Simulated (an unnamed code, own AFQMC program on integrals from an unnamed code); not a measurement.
# BSiH2 (doublet): AFQMC on the coupled-cluster ladder at scale of all distances = 1.783, cc-pVDZ

How near does AFQMC come to the top of the ladder for BSiH2 (doublet)?

Program: unnamed code, Gaussian basis, and an in-house AFQMC program on its integrals; all values are calculated. Level of theory: cc-pVDZ, frozen cores. These are calculated values, not measurements.

Plan: PBE (unrestricted); r2SCAN (unrestricted); PBE0 (unrestricted); B3LYP (unrestricted); wB97M-V (unrestricted); B2PLYP (unrestricted); CCSD(T) on UHF; CCSDT(Q) on UHF; Phaseless AFQMC, CISD trial on UHF; Phaseless AFQMC, single-determinant trial on UHF; CCSD(T) on ROHF; CCSDT(Q) on ROHF; Phaseless AFQMC, CISD trial on ROHF; Phaseless AFQMC, single-determinant trial on ROHF.

4 further runs of the same task are left out: 4 that didn't finish.

### 1 The geometry

The geometry derives from a PBE0/def2-TZVP stationary point (not a proven minimum). All distances are scaled together.

4 atoms, charge 0, spin multiplicity 2.

Atoms are counted from 1 here; the program's logs count them from 0.

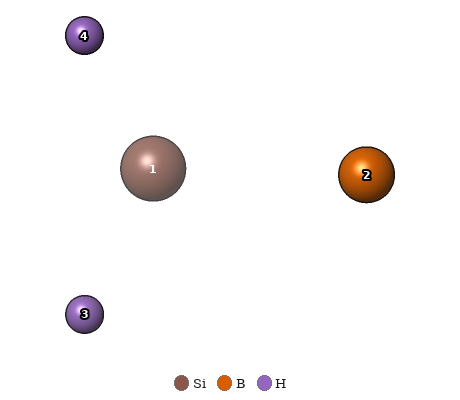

The structure; silicon brown, boron orange, hydrogen purple; atoms are numbered from 1 in the order of the file.

Coordinates:

| atom | x (Å) | y (Å) | z (Å) |
| --- | --- | --- | --- |
| Si1 | -0.15156 | 0.00000 | 0.88131 |
| B2 | 0.15775 | 0.00000 | -2.58866 |
| H3 | 1.26553 | -2.15179 | 1.60417 |
| H4 | 1.26553 | 2.15179 | 1.60417 |

### 2 PBE (unrestricted)

Contents of in.yaml:

```yaml
crystal:
  periodic: [false, false, false]
  atoms:
    - {symbol: Si, position_ang: [-0.151557, 0.000001, 0.881315]}
    - {symbol: B, position_ang: [0.157747, -0.000002, -2.588660]}
    - {symbol: H, position_ang: [1.265527, -2.151792, 1.604175]}
    - {symbol: H, position_ang: [1.265529, 2.151794, 1.604172]}
basis:
  gaussian: {orbitals: cc-pVDZ}
magnetization: {spin_polarized: true, initial_magnetization: 1}
hamiltonian: {xc: {name: PBE}}
output: {orbitals: {seedname: orbitals}}
```

Command:

```bash
$ dft run in.yaml --threads 1 --pin off --events-out ev --progress --plain --max-ram 1382MiB
```

The program printed:

```text
Functional definition: PBE
  name "PBE"
  cite "Perdew, Burke & Ernzerhof, Phys. Rev. Lett. 77, 3865 (1996) doi:10.1103/PhysRevLett.77.3865"
  parent pbe
  parameter kappa = 0.804
  parameter beta = 0.06672455060314922
  exchange = pbe_x(kappa = kappa, mu = beta*pi^2/3)
  correlation = pbe_c(beta = beta)
508 factors; their error is unknown
mean field evaluation 1: about -8564.6340 eV, gradient 1.6e1 eV
mean field evaluation 2: about -8458.2120 eV, gradient 7.3e1 eV
mean field evaluation 4: about -8524.6671 eV, gradient 6.7e1 eV
mean field evaluation 8: about -8569.0322 eV, gradient 4.9e-1 eV
mean field evaluation 16: about -8439.5258 eV, gradient 8.6e1 eV
mean field evaluation 32: about -8568.4070 eV, gradient 3.0e-2 eV
mean field evaluation 64: about -8569.0219 eV, gradient 3.8e-6 eV
mean field evaluation 96: about -8568.0482 eV, gradient 4.0e0 eV
mean field evaluation 128: about -8568.9539 eV, gradient 3.4e-1 eV
mean field evaluation 160: about -8567.1499 eV, gradient 4.4e0 eV
mean field -8569.02193791 eV, -314.9057479266 hartree, gradient 1.6e-5 eV, S^2 1.264967; 9 other end points of the search recorded, 0 dependent functions left out
reference -8569.02198107 eV, -314.9057495125 hartree; 11, 10 occupied and 31, 32 virtual orbitals, 508 factors
Total energy: -8569.02198107 eV, -314.9057495125 hartree
```

It took 6 s on 1 thread of Arm Neoverse V2, shared host.

From the report: ⟨S²⟩ of the determinant 1.265 (pure doublet: 0.75). The determinant is far from a pure spin state, so its energy mixes those of several spin states (harmless only where they are near-degenerate, as at dissociation).

### 3 r2SCAN (unrestricted)

Edit in.yaml of step 2 so:

```diff
@@ -10,3 +10,2 @@
 magnetization: {spin_polarized: true, initial_magnetization: 1}
-hamiltonian: {xc: {name: PBE}}
-output: {orbitals: {seedname: orbitals}}
+hamiltonian: {xc: {name: r2SCAN}}
```

Launched as before.

The program printed, shortened:

```text
Functional definition: r2SCAN
  name "r2SCAN"
  cite "Furness, Kaplan, Ning, Perdew & Sun, J. Phys. Chem. Lett. 11, 8208 (2020) doi:10.1021/acs.jpclett.0c02405"
  cite "Furness, Kaplan, Ning, Perdew & Sun, J. Phys. Chem. Lett. 11, 9248 (2020) doi:10.1021/acs.jpclett.0c03077"
  parent r2scan
[...]
508 factors; their error is unknown
[...]
mean field -8572.81472902 eV, -315.0451304290 hartree, gradient 1.2e-5 eV, S^2 1.749702; 16 other end points of the search recorded, 0 dependent functions left out
reference -8572.81474242 eV, -315.0451309213 hartree; 11, 10 occupied and 31, 32 virtual orbitals, 508 factors
Total energy: -8572.81474242 eV, -315.0451309213 hartree
```

Wall time 23 s (1 thread of Arm Neoverse V2, shared host).

From the report: ⟨S²⟩ of the determinant 1.750 (pure doublet: 0.75). The determinant is far from a pure spin state, so its energy mixes those of several spin states (harmless only where they are near-degenerate, as at dissociation).

### 4 PBE0 (unrestricted)

Edit in.yaml of step 3 so:

```diff
@@ -10,2 +10,3 @@
 magnetization: {spin_polarized: true, initial_magnetization: 1}
-hamiltonian: {xc: {name: r2SCAN}}
+hamiltonian: {xc: {name: PBE0}}
+output: {orbitals: {seedname: orbitals}}
```

Launched as before.

The program printed, shortened:

```text
Functional definition: PBE0
  name "PBE0"
  cite "Adamo & Barone, J. Chem. Phys. 110, 6158 (1999) doi:10.1063/1.478522"
  cite "Perdew, Burke & Ernzerhof, Phys. Rev. Lett. 77, 3865 (1996) doi:10.1103/PhysRevLett.77.3865"
  parent pbe
[...]
406 factors; integrals over basis functions are off by at most 6.6e-4 eV
[...]
mean field -8569.53033750 eV, -314.9244312669 hartree, gradient 1.5e-5 eV, S^2 1.693508; 12 other end points of the search recorded, 0 dependent functions left out
reference -8569.53036973 eV, -314.9244324512 hartree; 11, 10 occupied and 31, 32 virtual orbitals, 406 factors
Total energy: -8569.53036973 eV, -314.9244324512 hartree
```

Run time: 7 s. Hardware: 1 thread of Arm Neoverse V2, shared host.

From the report: ⟨S²⟩ of the determinant 1.694 (pure doublet: 0.75). The determinant is far from a pure spin state, so its energy mixes those of several spin states (harmless only where they are near-degenerate, as at dissociation).

### 5 B3LYP (unrestricted)

Edit in.yaml of step 4 so:

```diff
@@ -10,3 +10,2 @@
 magnetization: {spin_polarized: true, initial_magnetization: 1}
-hamiltonian: {xc: {name: PBE0}}
-output: {orbitals: {seedname: orbitals}}
+hamiltonian: {xc: {name: B3LYP}}
```

The command is unchanged.

The program printed, shortened:

```text
Functional definition: B3LYP
  name "B3LYP"
  cite "Stephens, Devlin, Chabalowski & Frisch, J. Phys. Chem. 98, 11623 (1994) doi:10.1021/j100096a001"
  cite "Becke, Phys. Rev. A 38, 3098 (1988) doi:10.1103/PhysRevA.38.3098"
  cite "Lee, Yang & Parr, Phys. Rev. B 37, 785 (1988) doi:10.1103/PhysRevB.37.785"
  cite "Vosko, Wilk & Nusair, Can. J. Phys. 58, 1200 (1980) doi:10.1139/p80-159"
[...]
406 factors; integrals over basis functions are off by at most 6.6e-4 eV
[...]
mean field -8574.96850485 eV, -315.1242802309 hartree, gradient 4.0e-6 eV, S^2 1.454298; 14 other end points of the search recorded, 0 dependent functions left out
reference -8574.96878008 eV, -315.1242903452 hartree; 11, 10 occupied and 31, 32 virtual orbitals, 406 factors
Total energy: -8574.96878008 eV, -315.1242903452 hartree
```

Wall time 7.5 s (1 thread of Arm Neoverse V2, shared host).

From the report: ⟨S²⟩ of the determinant 1.454 (pure doublet: 0.75). The determinant is far from a pure spin state, so its energy mixes those of several spin states (harmless only where they are near-degenerate, as at dissociation).

### 6 wB97M-V (unrestricted)

Edit in.yaml of step 5 so:

```diff
@@ -10,2 +10,3 @@
 magnetization: {spin_polarized: true, initial_magnetization: 1}
-hamiltonian: {xc: {name: B3LYP}}
+hamiltonian: {xc: {name: wB97M-V}}
+output: {orbitals: {seedname: orbitals}}
```

Launched as before.

The program printed, shortened:

```text
Functional definition: wB97M-V
  name "wB97M-V"
  cite "Mardirossian & Head-Gordon, J. Chem. Phys. 144, 214110 (2016) doi:10.1063/1.4952647"
  cite "Becke, J. Chem. Phys. 107, 8554 (1997) doi:10.1063/1.475007"
  cite "Vydrov & Van Voorhis, J. Chem. Phys. 133, 244103 (2010) doi:10.1063/1.3521275"
  # Of w^i u^j: cxij and so on, Table III.
[...]
  gx(w, u) = 1 - cx + cx01*u + cx10*w
  gss(w, u) = css00 + css04*u^4 + css10*w + css20*w^2 + css43*w^4*u^3
  gos(w, u) = cos00 + cos10*w + (cos20 + cos21*u)*w^2 + (cos60 + cos61*u)*w^6
[...]
      + integral(e_c_pw_mod_opposite_spin*gos(b97_w_opposite, b97_u_opposite)) + vv10(b, c)
406 factors; integrals over basis functions are off by at most 6.6e-4 eV
149 factors; integrals over basis functions are off by at most 2.1e-5 eV
[...]
mean field -8572.71832028 eV, -315.0415874732 hartree, gradient 8.7e-6 eV, S^2 1.559758; 7 other end points of the search recorded, 0 dependent functions left out
reference -8572.71836211 eV, -315.0415890103 hartree; 11, 10 occupied and 31, 32 virtual orbitals, 406 factors
Total energy: -8572.71836211 eV, -315.0415890103 hartree
```

Run time: 26 s. Hardware: 1 thread of Arm Neoverse V2, shared host.

From the report: ⟨S²⟩ of the determinant 1.560 (pure doublet: 0.75). The determinant is far from a pure spin state, so its energy mixes those of several spin states (harmless only where they are near-degenerate, as at dissociation).

### 7 B2PLYP (unrestricted)

Edit in.yaml of step 6 so:

```diff
@@ -10,3 +10,3 @@
 magnetization: {spin_polarized: true, initial_magnetization: 1}
-hamiltonian: {xc: {name: wB97M-V}}
-output: {orbitals: {seedname: orbitals}}
+hamiltonian: {xc: {name: B2PLYP}}
+correlation: {electrons: outside_noble_gas}
```

Same command.

The program printed, shortened:

```text
Functional definition: B2PLYP
  name "B2PLYP"
  cite "Grimme, J. Chem. Phys. 124, 034108 (2006) doi:10.1063/1.2148954"
  cite "Becke, Phys. Rev. A 38, 3098 (1988) doi:10.1103/PhysRevA.38.3098"
  cite "Lee, Yang & Parr, Phys. Rev. B 37, 785 (1988) doi:10.1103/PhysRevB.37.785"
[...]
406 factors; integrals over basis functions are off by at most 6.6e-4 eV
[...]
mean field -8568.63896238 eV, -314.8916738352 hartree, gradient 3.2e-6 eV, S^2 1.981359; 13 other end points of the search recorded, 0 dependent functions left out
6 core orbitals not correlated: weight in the atoms' cores, before any rotation towards them, 1.000 or more for the frozen orbitals, at most 0.000 for the correlated occupied ones
reference -8568.63913811 eV, -314.8916802933 hartree; 5, 4 occupied and 31, 32 virtual orbitals, 406 factors
second order -3.67758946 eV of doubles, -0.00000000 eV of singles
Total energy: -8569.63208726 eV, -314.9281705017 hartree
```

It took 8 s on 1 thread of Arm Neoverse V2, shared host.

From the report: ⟨S²⟩ of the determinant 1.981 (pure doublet: 0.75). The determinant is far from a pure spin state, so its energy mixes those of several spin states (harmless only where they are near-degenerate, as at dissociation).

### 8 CCSD(T) on UHF

Edit in.yaml of step 7 so:

```diff
@@ -10,3 +10,2 @@
 magnetization: {spin_polarized: true, initial_magnetization: 1}
-hamiltonian: {xc: {name: B2PLYP}}
-correlation: {electrons: outside_noble_gas}
+correlation: {method: ccsd_t, electrons: outside_noble_gas, hamiltonian_folder: ham}
```

Launched as before.

The program printed, shortened:

```text
Functional definition: HF
  name "HF"
  cite "Fock, Z. Phys. 61, 126 (1930) doi:10.1007/BF01340294"
  parent pbe
[...]
406 factors; integrals over basis functions are off by at most 6.6e-4 eV
[...]
mean field -8555.21511590 eV, -314.3983565764 hartree, gradient 3.8e-6 eV, S^2 2.372208; 32 other end points of the search recorded, 0 dependent functions left out
determinant -8555.21511590 eV, -314.3983565764 hartree, with singles and doubles -8559.17132997 eV, -314.5437447617 hartree
determinant -8555.15488554 eV, -314.3961431514 hartree, with singles and doubles -8559.11312626 eV, -314.5416058149 hartree
determinant -8554.98025112 eV, -314.3897254546 hartree, with singles and doubles -8558.91423079 eV, -314.5342965412 hartree
determinant -8554.96515461 eV, -314.3891706682 hartree, with singles and doubles -8558.90682173 eV, -314.5340242630 hartree
[...]
determinant -8554.92375660 eV, -314.3876493194 hartree, with singles and doubles -8558.75063602 eV, -314.5282845444 hartree
determinant -8554.91026031 eV, -314.3871533400 hartree, with singles and doubles -8558.74308870 eV, -314.5280071854 hartree
[...]
6 core orbitals not correlated: weight in the atoms' cores, before any rotation towards them, 1.000 or more for the frozen orbitals, at most 0.000 for the correlated occupied ones
reference -8554.95042887 eV, -314.3886295073 hartree; 5, 4 occupied and 31, 32 virtual orbitals, 406 factors
second order -2.37118848 eV of doubles, -0.00000000 eV of singles
cycle   1  -4.32793073 eV  change    8.1e-6 eV  update   2.1e-4
[...]
cycle   9  -4.32789776 eV  change    6.8e-6 eV  update   1.0e-5
perturbative correction -0.30478492 eV, -0.0112006393 hartree
WARN: the results are in doubt because among natural orbitals full CI differs from the method by +0.087 eV
Total energy: -8559.58311156 eV, -314.5588774559 hartree
In doubt: among natural orbitals full CI differs from the method by +0.087 eV
```

Wall time 14 s (1 thread of Arm Neoverse V2, shared host).

From the report: ⟨S²⟩ of the determinant 2.345 (pure doublet: 0.75); correlation -4.6327 eV; T1 0.128; largest double amplitude 0.30. The determinant is far from a pure spin state, so its energy mixes those of several spin states (harmless only where they are near-degenerate, as at dissociation). Mind the lines of doubt at the end of the log.

This run also writes the integrals to the folder ham.

### 9 CCSDT(Q) on UHF

Edit in.yaml of step 8 so:

```diff
@@ -10,2 +10,2 @@
 magnetization: {spin_polarized: true, initial_magnetization: 1}
-correlation: {method: ccsd_t, electrons: outside_noble_gas, hamiltonian_folder: ham}
+correlation: {method: ccsdt_q, electrons: outside_noble_gas}
```

Launched as before.

The program printed, shortened:

```text
Functional definition: HF
  name "HF"
  cite "Fock, Z. Phys. 61, 126 (1930) doi:10.1007/BF01340294"
  parent pbe
[...]
756 factors; integrals over basis functions are off by at most 1.6e-7 eV
[...]
mean field -8555.21514633 eV, -314.3983576944 hartree, gradient 3.4e-6 eV, S^2 2.372211; 32 other end points of the search recorded, 0 dependent functions left out
determinant -8555.21514633 eV, -314.3983576944 hartree, with singles and doubles -8559.17136472 eV, -314.5437460386 hartree
determinant -8555.15490544 eV, -314.3961438826 hartree, with singles and doubles -8559.11315252 eV, -314.5416067798 hartree
determinant -8554.98030341 eV, -314.3897273765 hartree, with singles and doubles -8558.91428262 eV, -314.5342984459 hartree
determinant -8554.96520859 eV, -314.3891726519 hartree, with singles and doubles -8558.90687186 eV, -314.5340261054 hartree
[...]
determinant -8554.95046816 eV, -314.3886309512 hartree, with singles and doubles -8559.27840024 eV, -314.5476795216 hartree
determinant -8554.92379809 eV, -314.3876508442 hartree, with singles and doubles -8558.75069453 eV, -314.5282866946 hartree
determinant -8554.91029336 eV, -314.3871545545 hartree, with singles and doubles -8558.74312928 eV, -314.5280086765 hartree
[...]
6 core orbitals not correlated: weight in the atoms' cores, before any rotation towards them, 1.000 or more for the frozen orbitals, at most 0.000 for the correlated occupied ones
reference -8554.95046845 eV, -314.3886309618 hartree; 5, 4 occupied and 31, 32 virtual orbitals, 756 factors
second order -2.37120210 eV of doubles, -0.00000000 eV of singles
cycle   1  -3.11283456 eV  change   -7.4e-1 eV  update   1.0e-1
[...]
cycle  70  -4.84645360 eV  change    5.0e-8 eV  update   1.4e-7
perturbative correction -0.04710756 eV, -0.0017311710 hartree
Total energy: -8559.84402962 eV, -314.5684660177 hartree
```

It took 58 s on 1 thread of Arm Neoverse V2, shared host; peak memory 0.25 GiB.

From the report: ⟨S²⟩ of the determinant 2.345 (pure doublet: 0.75); correlation -4.8936 eV; T1 0.177; largest double amplitude 0.42. The determinant is far from a pure spin state, so its energy mixes those of several spin states (harmless only where they are near-degenerate, as at dissociation).

### 10 Phaseless AFQMC, CISD trial on UHF

It reads the integrals that the CCSD(T) run on this determinant wrote.

Command:

```bash
$ afqmc ham --method phaseless --trial cisd --walkers 60 --populations 1 --least-time 40 --time-step 0.005 --steps-per-block 50 --equilibration-blocks 40 --max-blocks 300 --target-error 0.00072 --factor-cut 1e-05 --start spin_pure --seed 3880 --release-times 0.24,0.51,0.99,1.62,2.4 --release-step 0.03 --release-every 4 --taylor-order 6
```

The program printed:

```text
orbitals 36  electrons 5 4  factors 224 of 406
reference energy -314.38862951 Eh
CCSD correlation -0.15904603 Eh in 35 cycles, weight of the determinant in the CISD state 0.5039
energy of the start -314.472154 Eh
 block  time / (1/Eh)  mean weight  energy / Eh
     1     0.250  1.0006  -314.493900
     2     0.500  0.9987  -314.510116
     3     0.750  1.0013  -314.516009
     4     1.000  1.0005  -314.520213
     5     1.250  1.0002  -314.529406
     6     1.500  1.0003  -314.536915
     7     1.750  1.0001  -314.542831
     8     2.000  0.9992  -314.544307
     9     2.250  1.0004  -314.548018
    10     2.500  0.9995  -314.544433
    17     4.250  1.0008  -314.560651
    25     6.250  1.0012  -314.567575
    33     8.250  1.0003  -314.569720
    41    10.250  0.9993  -314.576784
    49    12.250  1.0015  -314.553444
    57    14.250  1.0013  -314.571578
    65    16.250  0.9999  -314.572054
    73    18.250  1.0004  -314.575992
    81    20.250  1.0009  -314.543263
    89    22.250  0.9998  -314.554959
    97    24.250  1.0008  -314.558955
   105    26.250  1.0009  -314.557266
   113    28.250  0.9994  -314.546690
   121    30.250  0.9991  -314.550419
   129    32.250  1.0017  -314.553644
   137    34.250  0.9991  -314.546776
   145    36.250  1.0010  -314.549368
   153    38.250  0.9996  -314.578998
   161    40.250  1.0014  -314.554275
   169    42.250  1.0014  -314.565703
   177    44.250  1.0015  -314.547299
   185    46.250  1.0010  -314.541719
   193    48.250  0.9997  -314.555290
   201    50.250  0.9998  -314.551417
   209    52.250  0.9930  -314.550681
   217    54.250  0.9990  -314.563169
   225    56.250  1.0001  -314.570405
   233    58.250  1.0003  -314.546426
   241    60.250  0.9839  -314.544057
   249    62.250  0.9990  -314.570094
   257    64.250  1.0013  -314.562066
   265    66.250  1.0005  -314.556861
   273    68.250  0.9998  -314.551391
   281    70.250  1.0019  -314.555074
   289    72.250  0.9984  -314.553614
   297    74.250  1.0017  -314.560367
   305    76.250  0.9973  -314.581965
   313    78.250  0.9992  -314.554004
   321    80.250  0.9988  -314.549607
   329    82.250  0.9981  -314.558631
   337    84.250  1.0016  -314.559233
blocks merged  error / Eh  count
     1  0.000547  300
     2  0.000712  150
     4  0.000901  75
     8  0.001165  37
    16  0.001380  18
    32  0.001511  9
released: time / (1/Eh)  energy / Eh  error  mean overlap
  0.24  -314.558514  0.001579  0.9972
  0.51  -314.558824  0.001533  1.0015
  0.99  -314.561751  0.001557  0.9951
  1.62  -314.563747  0.002053  0.9704
  2.40  -314.562378  0.002080  1.0010
energy -314.557102 +/- 0.001380 Eh
```

Energy -8559.5348 ± 0.0376 eV. Caveats: constraint bias not in the error; error above the target; large difference.

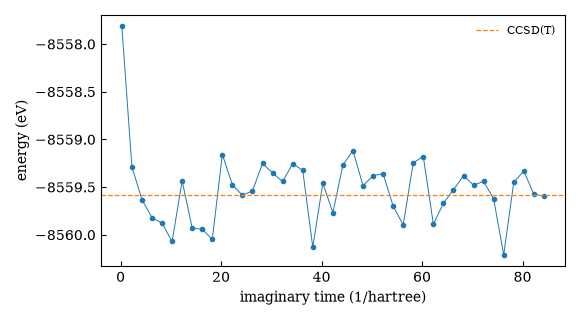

Block energies along the walk.

### 11 Phaseless AFQMC, single-determinant trial on UHF

It reads the integrals that the CCSD(T) run on this determinant wrote.

Command:

```bash
$ afqmc ham --method phaseless --trial hf --walkers 120 --populations 1 --least-time 40 --time-step 0.005 --steps-per-block 20 --equilibration-blocks 160 --max-blocks 600 --target-error 0.00216 --factor-cut 1e-05 --start spin_pure --seed 7689 --taylor-order 6
```

The program printed:

```text
orbitals 36  electrons 5 4  factors 224 of 406
reference energy -314.38862951 Eh
CCSD correlation -0.15904603 Eh in 35 cycles, weight of the determinant in the CISD state 0.5039
energy of the start -314.409873 Eh
 block  time / (1/Eh)  mean weight  energy / Eh
     1     0.100  1.0001  -314.427254
     2     0.200  0.9998  -314.441428
     3     0.300  0.9994  -314.453542
     4     0.400  0.9997  -314.464682
     5     0.500  1.0000  -314.475910
     6     0.600  1.0000  -314.480569
     7     0.700  1.0009  -314.485724
     8     0.800  1.0007  -314.492500
     9     0.900  1.0005  -314.496882
    10     1.000  0.9999  -314.502734
    15     1.500  1.0017  -314.522648
    29     2.900  1.0003  -314.543239
    43     4.300  0.9984  -314.546497
    57     5.700  0.9985  -314.564412
    71     7.100  1.0003  -314.567266
    85     8.500  1.0002  -314.554219
    99     9.900  0.9988  -314.553117
   113    11.300  0.9992  -314.532746
   127    12.700  0.9997  -314.546240
   141    14.100  0.9997  -314.576475
   155    15.500  1.0003  -314.566940
   169    16.900  1.0014  -314.561081
   183    18.300  1.0008  -314.543360
   197    19.700  1.0004  -314.558358
   211    21.100  1.0012  -314.563254
   225    22.500  0.9991  -314.581362
   239    23.900  1.0004  -314.552669
   253    25.300  0.9980  -314.541853
   267    26.700  0.9985  -314.595959
   281    28.100  0.9998  -314.566770
   295    29.500  0.9995  -314.545068
   309    30.900  0.9997  -314.557854
   323    32.300  0.9999  -314.550527
   337    33.700  0.9995  -314.568169
   351    35.100  0.9992  -314.564605
   365    36.500  0.9983  -314.567560
   379    37.900  1.0009  -314.562188
   393    39.300  0.9986  -314.569033
   407    40.700  0.9989  -314.574442
   421    42.100  1.0011  -314.570457
   435    43.500  1.0016  -314.585523
   449    44.900  0.9999  -314.559129
   463    46.300  1.0011  -314.564984
   477    47.700  0.9995  -314.556089
   491    49.100  0.9998  -314.559967
   505    50.500  0.9990  -314.555933
   519    51.900  1.0014  -314.562780
   533    53.300  1.0025  -314.560228
   547    54.700  1.0002  -314.547431
blocks merged  error / Eh  count
     1  0.000733  400
     2  0.000986  200
     4  0.001294  100
     8  0.001589  50
    16  0.001734  25
    32  0.001805  12
energy -314.560923 +/- 0.001734 Eh
```

Energy -8559.6388 ± 0.0472 eV. Caveats: constraint bias not in the error; large difference.

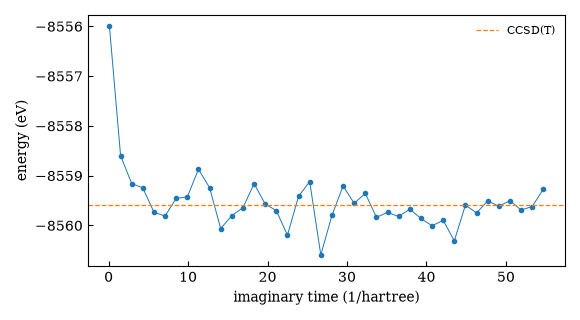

Block energies along the walk.

[end of part 1 of 2]
